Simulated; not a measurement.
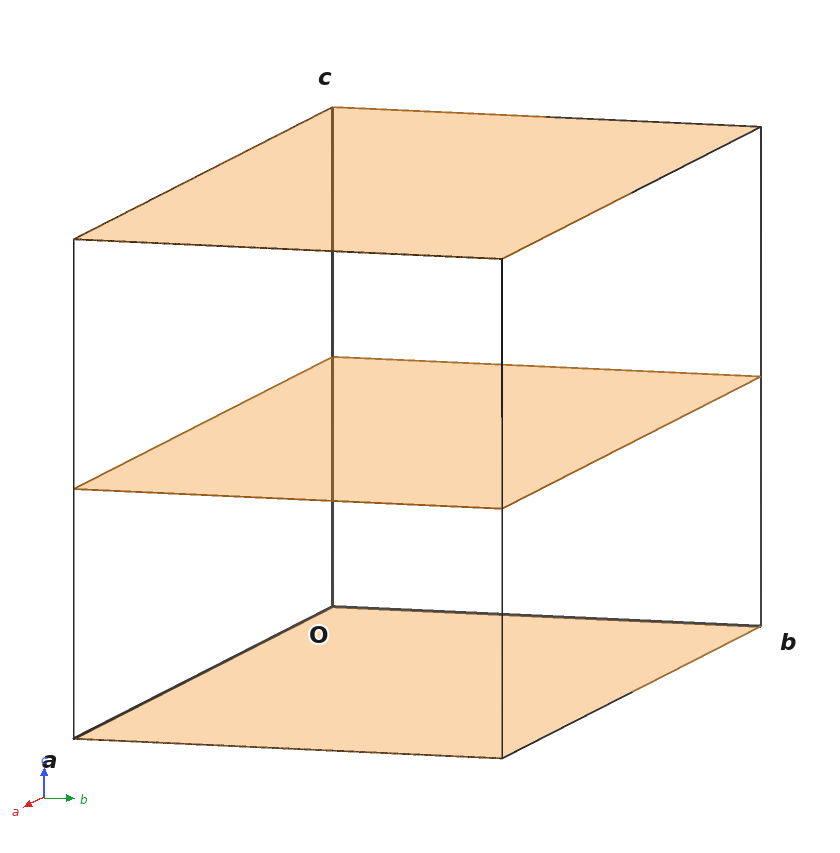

Crystal: CsGeCl3, the geometry relaxed with DFT PBE, scalar-relativistic, plane waves, PAW. Every member of one family of equally spaced planes, hx + ky + lz = a whole number, that cuts the unit cell is shaded (one member passes through the origin O). Geometry calculated from the standardised cell; symmetry tolerance 0.002 Å.

a = 7.770 Å, b = 7.770 Å, c = 9.736 Å, α = 90.00°, β = 90.00°, γ = 120.00°.

> What are the Miller indices?

(0 0 2), in four indices (0 0 0 2); the opposite sign names the same planes. The member next to the origin meets the axes a never, b never, c at 1/2.

> What is the spacing?

d = 4.868 Å.

> The space group is No. 160, R3m, hexagonal axes. How many reflections hkl are equivalent to this one (itself included), and does it occur?

2 reflections are equivalent in the Laue class -3m. The reflection is systematically absent, by the centring.

Timing: the PBE cell relaxation behind this (5 atoms in its input) needed 32 s (wall time) on one thread of Arm Neoverse V2, with a peak memory of 0.44 GiB. The host was shared, and the program was a development build.
